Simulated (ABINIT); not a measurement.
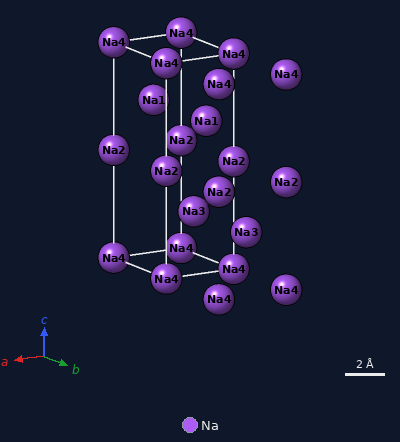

*The structure as given in the input (spheres-only view of the cell of the calculation, repeated 1 × 2 × 1, seen at an oblique angle; atoms are numbered from 1 in the order of the input). An atom can appear more than once, as a periodic image.*

# Positron calculation of Na (part 1 of 2)

System: Na (P6₃/mmc, 4 atoms in the cell).
Method: Kohn-Sham DFT of a periodic cell, PBEsol, JTH PAW PBE v2.0, no spin polarisation (ABINIT 10.8.3).

The structure derives from a Materials Project entry.

Input:
```
ndtset 2

pp_dirpath "./"
pseudos "Na.GGA_PBE-JTH.xml"

acell 3*1.0
rprim
     6.9927106553     0.0000000000     0.0000000000
    -3.4963553276     6.0558650688     0.0000000000
     0.0000000000     0.0000000000    23.6921040470
ntypat 1
znucl 11
natom 4
typat 1 1 1 1
xred
            2/3            1/3            3/4
            0.0            0.0            1/2
            1/3            2/3            1/4
            0.0            0.0            0.0

ecut 816.341587 eV
pawecutdg 52.0

ixc -116133

nstep 80

iomode 3
prteig 0
prtebands 0
prtwf 0

kptopt1 1
ngkpt1 6 6 2
nshiftk1 1
shiftk1 0.0 0.0 0.0
nband1 22
occopt1 7
tsmear1 0.1 eV
tolvrs1 1.0e-10
prtden1 1

positron2 1
ixcpositron2 11
getden2 1
kptopt2 0
nkpt2 1
kpt2 0.0 0.0 0.0
nband2 1
occopt2 2
occ2 1.0
posocc2 1.0
toldfe2 1.0e-7
nline2 10
nnsclo2 2
optforces2 0
optstress2 0
prtden2 0
```

Run on 1 thread of Intel Xeon @ 2.50GHz (Skylake/Cascade Lake), 32 GiB of memory available, shared host.

Run as:
```bash
abinit run.abi > log 2>&1
```

Output:
```
.Version 10.8.3 of ABINIT
 DATASET    1 : space group P6_3/m m c (#194); Bravais hP (primitive hexag.)
================================================================================
 Values of the parameters that define the memory need for DATASET  1.
     intxc =       0    ionmov =       0      iscf =      17    lmnmax =       8
     lnmax =       4     mgfft =     120  mpssoang =       2    mqgrid =    7691
     natom =       4  nloc_mem =       2    nspden =       1   nspinor =       1
    nsppol =       1      nsym =      24    n1xccc =       1    ntypat =       1
    occopt =       7   xclevel =       2
       mpw =        7897          nfft =      155520          nkpt =          14
 PAW method is used; the additional fine FFT grid is defined by:
   mgfftf=       160    nfftf =    368640
================================================================================
================================================================================

 DATASET    2 : space group P6_3/m m c (#194); Bravais hP (primitive hexag.)
================================================================================
 Values of the parameters that define the memory need for DATASET  2.
     intxc =       0    ionmov =       0      iscf =      17    lmnmax =       8
     lnmax =       4     mgfft =     120  mpssoang =       2    mqgrid =    7691
     natom =       4  nloc_mem =       2    nspden =       1   nspinor =       1
    nsppol =       1      nsym =      24    n1xccc =       1    ntypat =       1
    occopt =       2   xclevel =       2
       mpw =        3939          nfft =      155520          nkpt =           1
 PAW method is used; the additional fine FFT grid is defined by:
   mgfftf=       160    nfftf =    368640
================================================================================
================================================================================

--------------------------------------------------------------------------------
------------- Echo of variables that govern the present computation ------------
--------------------------------------------------------------------------------
 -outvars: echo values of preprocessed input variables --------
            acell      1.0000000000E+00  1.0000000000E+00  1.0000000000E+00 Bohr
              amu      2.29897680E+01
             ecut      3.00000000E+01 Hartree
           getden1          0
           getden2          1
              ixc     -116133
      ixcpositron1          1
      ixcpositron2         11
           jdtset        1    2
           kptopt1          1
           kptopt2          0
         kptrlatt        6    0    0      0    6    0      0    0    2
          kptrlen1     4.19562639E+01
          kptrlen2     3.00000000E+01
            natom           4
            nband1         22
            nband2          1
           ndtset           2
            ngfft          36      36     120
          ngfftdg          48      48     160
             nkpt1         14
             nkpt2          1
            nline1          4
            nline2         10
           nnsclo1          0
           nnsclo2          2
            nstep          80
             nsym          24
           ntypat           1
           occopt1          7
           occopt2          2
        optforces1          2
        optforces2          0
        optstress1          1
        optstress2          0
        pawecutdg      5.20000000E+01 Hartree
         positron1          0
         positron2          1
           prtden1          1
           prtden2          0
        prtebands           0
           prteig           0
            prtwf           0
            rprim      6.9927106553E+00  0.0000000000E+00  0.0000000000E+00
                      -3.4963553276E+00  6.0558650688E+00  0.0000000000E+00
                       0.0000000000E+00  0.0000000000E+00  2.3692104047E+01
           shiftk1     0.00000000E+00  0.00000000E+00  0.00000000E+00
           shiftk2     5.00000000E-01  5.00000000E-01  5.00000000E-01
          spgroup         194
           toldfe1     0.00000000E+00 Hartree
           toldfe2     1.00000000E-07 Hartree
           tolvrs1     1.00000000E-10
           tolvrs2     0.00000000E+00
           tsmear1     3.67493222E-03 Hartree
           tsmear2     1.00000000E-02 Hartree
            typat      1  1  1  1
           useylm           1
           xangst      1.8501915594E+00  1.0682085948E+00  9.4029911486E+00
                       0.0000000000E+00  0.0000000000E+00  6.2686607658E+00
                       1.7639535421E-11  2.1364171897E+00  3.1343303829E+00
                       0.0000000000E+00  0.0000000000E+00  0.0000000000E+00
            xcart      3.4963553277E+00  2.0186216896E+00  1.7769078035E+01
                       0.0000000000E+00  0.0000000000E+00  1.1846052024E+01
                       3.3333890933E-11  4.0372433792E+00  5.9230260118E+00
                       0.0000000000E+00  0.0000000000E+00  0.0000000000E+00
             xred      6.6666666667E-01  3.3333333333E-01  7.5000000000E-01
                       0.0000000000E+00  0.0000000000E+00  5.0000000000E-01
                       3.3333333333E-01  6.6666666667E-01  2.5000000000E-01
                       0.0000000000E+00  0.0000000000E+00  0.0000000000E+00
            znucl       11.00000

================================================================================

 chkinp: Checking input parameters for consistency, jdtset=   1.

 chkinp: Checking input parameters for consistency, jdtset=   2.

================================================================================
== DATASET  1 ==================================================================

--- !DatasetInfo
iteration_state: {dtset: 1, }
dimensions: {natom: 4, nkpt: 14, mband: 22, nsppol: 1, nspinor: 1, nspden: 1, mpw: 7897, }
cutoff_energies: {ecut:  30.0, pawecutdg:  52.0, }
electrons: {nelect:   3.60000000E+01, charge:   0.00000000E+00, occopt:   7.00000000E+00, tsmear:   3.67493222E-03, }
meta: {optdriver: 0, ionmov: 0, optcell: 0, iscf: 17, paral_kgb: 0, }
...

 Real(R)+Recip(G) space primitive vectors, cartesian coordinates (Bohr,Bohr^-1):
 R(1)=  6.9927107  0.0000000  0.0000000  G(1)=  0.1430061  0.0825646  0.0000000
 R(2)= -3.4963553  6.0558651  0.0000000  G(2)=  0.0000000  0.1651292  0.0000000
 R(3)=  0.0000000  0.0000000 23.6921040  G(3)=  0.0000000  0.0000000  0.0422082
 Unit cell volume ucvol=  1.0032874E+03 bohr^3
 Angles (23,13,12)=  9.00000000E+01  9.00000000E+01  1.20000000E+02 degrees

 Coarse grid specifications (used for wave-functions):

 getcut: wavevector=  0.0000  0.0000  0.0000  ngfft=  36  36 120
         ecut(hartree)=     30.000   => boxcut(ratio)=   2.05424

 Fine grid specifications (used for densities):

 getcut: wavevector=  0.0000  0.0000  0.0000  ngfft=  48  48 160
         ecut(hartree)=     52.000   => boxcut(ratio)=   2.08041

--- Pseudopotential description ------------------------------------------------
- pspini: atom type   1  psp file is ./Na.GGA_PBE-JTH.xml
 Pseudopotential format is: paw10
 basis_size (lnmax)=  4 (lmn_size=  8), orbitals=   0   0   1   1
 Spheres core radius: rc_sph= 1.60198715
 Shapefunction is SIN type: shapef(r)=[sin(pi*r/rshp)/(pi*r/rshp)]**2
 Radius for shape functions =  1.40530451
 Compensation charge density is not taken into account in XC energy/potential

   2.60696487E+03                                ecore*ucvol(ha*bohr**3)
--------------------------------------------------------------------------------

================================================================================

--- !BeginCycle
iteration_state: {dtset: 1, }
solver: {iscf: 17, nstep: 80, nline: 4, wfoptalg: 10, }
tolerances: {tolvrs: 1.00E-10, }
...

     iter   Etot(hartree)      deltaE(h)  residm     nres2
 ETOT  1  -191.67882383234    -1.917E+02 3.877E-01 1.671E+00
 ETOT  2  -191.97331351103    -2.945E-01 5.460E-03 1.182E+00
 ETOT  3  -191.97226736864     1.046E-03 1.268E-03 2.710E-01
 ETOT  4  -191.97210726088     1.601E-04 3.326E-05 1.264E-02
 ETOT  5  -191.97211234047    -5.080E-06 2.141E-05 3.014E-03
 ETOT  6  -191.97210905617     3.284E-06 1.737E-06 4.961E-05
 ETOT  7  -191.97210897539     8.078E-08 2.153E-06 2.540E-06
 ETOT  8  -191.97210898128    -5.890E-09 1.002E-06 2.743E-07
 ETOT  9  -191.97210898097     3.104E-10 7.529E-07 1.341E-07
 ETOT 10  -191.97210898078     1.966E-10 7.517E-07 9.011E-09
 ETOT 11  -191.97210898078    -3.894E-12 6.687E-07 3.727E-10
 ETOT 12  -191.97210898078     1.165E-12 5.627E-07 1.118E-11

 At SCF step   12       nres2   =  1.12E-11 < tolvrs=  1.00E-10 =>converged.

 Cartesian components of stress tensor (hartree/bohr^3)
  sigma(1 1)= -3.55161148E-06  sigma(3 2)=  0.00000000E+00
  sigma(2 2)= -3.55161148E-06  sigma(3 1)=  0.00000000E+00
  sigma(3 3)=  5.19519425E-05  sigma(2 1)= -2.13536801E-14

--- !ResultsGS
iteration_state: {dtset: 1, }
comment   : Summary of ground state results
lattice_vectors:
- [  6.9927107,   0.0000000,   0.0000000, ]
- [ -3.4963553,   6.0558651,   0.0000000, ]
- [  0.0000000,   0.0000000,  23.6921040, ]
lattice_lengths: [   6.99271,    6.99271,   23.69210, ]
lattice_angles: [ 90.000,  90.000, 120.000, ] # degrees, (23, 13, 12)
lattice_volume:   1.0032874E+03
convergence: {deltae:  1.165E-12, res2:  1.118E-11, residm:  5.627E-07, diffor: null, }
etotal    :  -1.91972109E+02
entropy   :   0.00000000E+00
fermie    :  -1.06558257E-02
cartesian_stress_tensor: # hartree/bohr^3
- [ -3.55161148E-06,  -2.13536801E-14,   0.00000000E+00, ]
- [ -2.13536801E-14,  -3.55161148E-06,   0.00000000E+00, ]
- [  0.00000000E+00,   0.00000000E+00,   5.19519425E-05, ]
pressure_GPa:  -4.3983E-01
xred      :
- [  6.6667E-01,   3.3333E-01,   7.5000E-01, Na]
- [  0.0000E+00,   0.0000E+00,   5.0000E-01, Na]
- [  3.3333E-01,   6.6667E-01,   2.5000E-01, Na]
- [  0.0000E+00,   0.0000E+00,   0.0000E+00, Na]
cartesian_forces: # hartree/bohr
- [  1.20332683E-30,   1.73685267E-29,   6.65927267E-32, ]
- [ -0.00000000E+00,   2.77896427E-30,  -2.21975756E-32, ]
- [ -1.20332683E-30,  -2.29264552E-29,  -2.21975756E-32, ]
- [ -0.00000000E+00,   2.77896427E-30,  -2.21975756E-32, ]
force_length_stats: {min:   2.77905292E-30, max:   2.29580234E-29, mean:   1.14816045E-29, }
...

 Integrated electronic density in atomic spheres:
 ------------------------------------------------
 Atom  Sphere_radius  Integrated_density
    1        1.60199          7.62059564
    2        1.60199          7.62060306
    3        1.60199          7.62059564
    4        1.60199          7.62060306

================================================================================

 ----iterations are completed or convergence reached----

 Mean square residual over all n,k,spin=   18.772E-10; max=  56.275E-08
 reduced coordinates (array xred) for    4 atoms
       0.666666666667      0.333333333333      0.750000000000
       0.000000000000      0.000000000000      0.500000000000
       0.333333333333      0.666666666667      0.250000000000
       0.000000000000      0.000000000000      0.000000000000
 rms dE/dt=  5.0139E-29; max dE/dt=  1.5146E-28; dE/dt below (all hartree)
    1      -0.000000000000     -0.000000000000     -0.000000000000
    2       0.000000000000      0.000000000000      0.000000000000
    3       0.000000000000      0.000000000000      0.000000000000
    4       0.000000000000      0.000000000000      0.000000000000

 cartesian coordinates (angstrom) at end:
    1      1.85019155936530     1.06820859484614     9.40299114863226
    2      0.00000000000000     0.00000000000000     6.26866076575484
    3      0.00000000001764     2.13641718969229     3.13433038287742
    4      0.00000000000000     0.00000000000000     0.00000000000000
```

The ABINIT run behind this (4 atoms in its input) took 89 s of wall time on one thread of Intel Xeon Platinum 8259CL (Skylake/Cascade Lake). The machine was shared, so the time is rough.
